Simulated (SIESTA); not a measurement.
**Energy of Zr along an even scaling of the cell**

System: Zr (Im-3m, 1 atom in the cell).
Method: Kohn-Sham DFT of a periodic cell, PBE, PseudoDojo 0.4 standard, converted to PSML, no spin polarisation (SIESTA 5.4.2).

The 7 runs differ only in the geometry, by an even scaling of the cell at fixed fractional positions. The structure derives from an entry of the Crystallography Open Database.

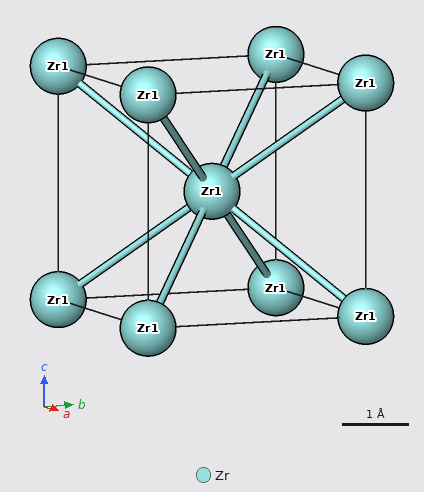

Figure 1. The structure of run 4 (ball-and-stick view of the cell 2 times as large as that of the calculation, set on its symmetry axes, seen slightly off an axis; atoms are numbered from 1 in the order of the input).

**Input file of run 4**
```
SystemName                      Zirconium
SystemLabel                     Zr
NumberOfSpecies                 1
NumberOfAtoms                   1
%block ChemicalSpeciesLabel
  1  40 Zr
%endblock ChemicalSpeciesLabel
%include structure.fdf

%block kgrid.MonkhorstPack
   10   0   0  0.0
    0  10   0  0.0
    0   0  10  0.0
%endblock kgrid.MonkhorstPack
XC.Functional                   GGA
XC.Authors                      PBE
PAO.BasisSize                   DZP
PAO.EnergyShift                 0.003 Ry
Mesh.Cutoff                     800 Ry
OccupationFunction              FD
ElectronicTemperature           0.05 eV
MaxSCFIterations                120
SCF.MustConverge                false
SCF.Mixer.Method                Pulay
SCF.Mixer.Weight                0.25
SCF.Mixer.History               8
SCF.DM.Tolerance                5.0e-05
SCF.H.Tolerance                 1.0e-03 eV
WriteForces                     true
Charge.Mulliken                 end
Charge.Hirshfeld                end
Charge.Voronoi                  end
SaveRho                         true
SaveElectrostaticPotential      true
%block PAO.Basis
  Zr 5
  n=4 0 2
    3.497 0.000
  n=5 0 2
    9.041 0.000
  n=4 1 2
    4.057 0.000
  n=5 1 1
    9.041
  n=4 2 2
    7.356 0.000
%endblock PAO.Basis
```

**File structure.fdf of run 4**
```
LatticeConstant                 1.0 Ang
%block LatticeVectors
    -1.8100000000     1.8100000000     1.8100000000
     1.8100000000    -1.8100000000     1.8100000000
     1.8100000000     1.8100000000    -1.8100000000
%endblock LatticeVectors
AtomicCoordinatesFormat         Fractional
%block AtomicCoordinatesAndAtomicSpecies
     0.0000000000     0.0000000000     0.0000000000  1  Zr
%endblock AtomicCoordinatesAndAtomicSpecies
```

Command:
```bash
siesta Zr.fdf > Zr.out 2>&1
```

Run 3 has the same physical settings and fractional positions; its lattice vectors (Å) are:
```
  -1.797852    1.797852    1.797852
   1.797852   -1.797852    1.797852
   1.797852    1.797852   -1.797852
```

**Results, with one run withheld**

| run | volume per atom (Å³) | free energy per atom, from the lowest run given (meV) | pressure (GPa) |
| --- | --- | --- | --- |
| 1 | 22.296 | 5.14 | 2.72 |
| 2 | 22.770 | 0.00 | 0.78 |
| 3 | 23.245 | ? | ? |
| 4 | 23.719 | 5.67 | −2.61 |
| 5 | 24.193 | 15.67 | −4.13 |
| 6 | 24.668 | 30.05 | −5.54 |
| 7 | 25.142 | 48.49 | −6.89 |

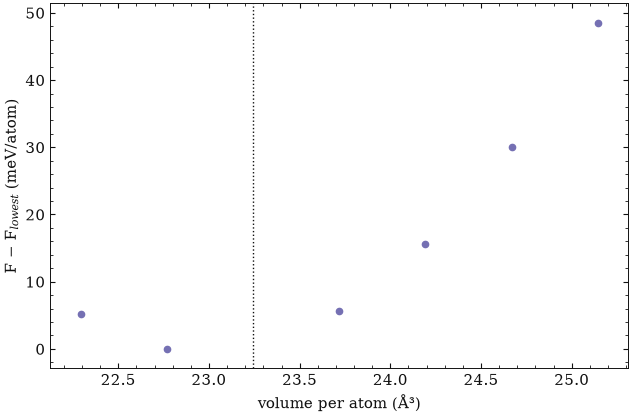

Figure 2. Free energy per atom of the runs given; the dotted line marks run 3.

What should run 3 give?

A cubic polynomial in V^(−2/3) (the Birch–Murnaghan form), fitted to the 6 runs given, misses them by at most 0.02 meV per atom. With x = V^(−2/3) − 0.12099 Å⁻², it reads F = 6.3662 − 5067.3 x + 9.4975e+05 x² − 5.4408e+06 x³ (meV per atom). At run 3 it gives 0.31 meV per atom, and the run itself gives 0.32. The slope of the fit gives a pressure −dF/dV of −0.97 GPa there, and the run prints −0.96 GPa. The fit has its minimum at 22.979 Å³ per atom, where V d²F/dV² gives 85.9 GPa: the bulk modulus at this level, since symmetry fixes the shape and the positions.

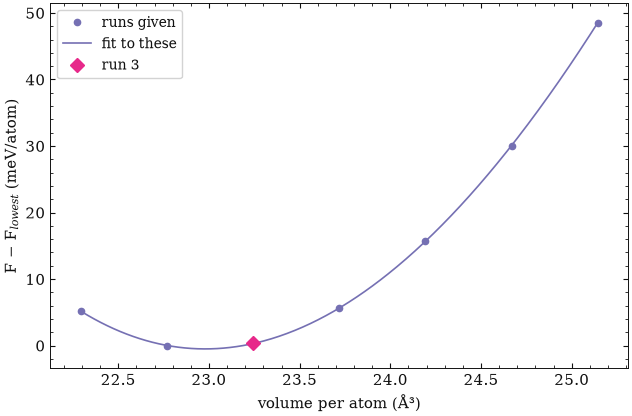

Figure 3. The fit and the withheld run.

**Some lines of the output (run 3)**
```
[...]
outcell: Cell volume (Ang**3)        :     23.2446
stepf: Fermi-Dirac step function
siesta: Etot    =     -1377.045654
siesta: FreeEng =     -1377.061179
        iscf     Eharris(eV)        E_KS(eV)     FreeEng(eV)     dDmax    Ef(eV) dHmax(eV)
siesta: E_KS(eV) =            -1377.1683
siesta: E_KS - E_eggbox =     -1377.1683
siesta: Etot    =     -1377.168329
siesta: FreeEng =     -1377.183681
siesta:         Fermi =      -6.615140
siesta: Cell volume =         23.244585 Ang**3
    Orbital volume contribution        =           1.848019 eV
```

Notes: Points of doubt noted for this run: mulliken charges of long orbitals. With a small basis of atomic orbitals these values can differ much from converged plane-wave results.

Cost: 7 timed runs behind this (PBE single point) needed 40 to 50 s of wall time each (median 47 s), on one thread of Intel Xeon Platinum 8223CL (Skylake/Cascade Lake). The hosts were shared, so the times are rough.
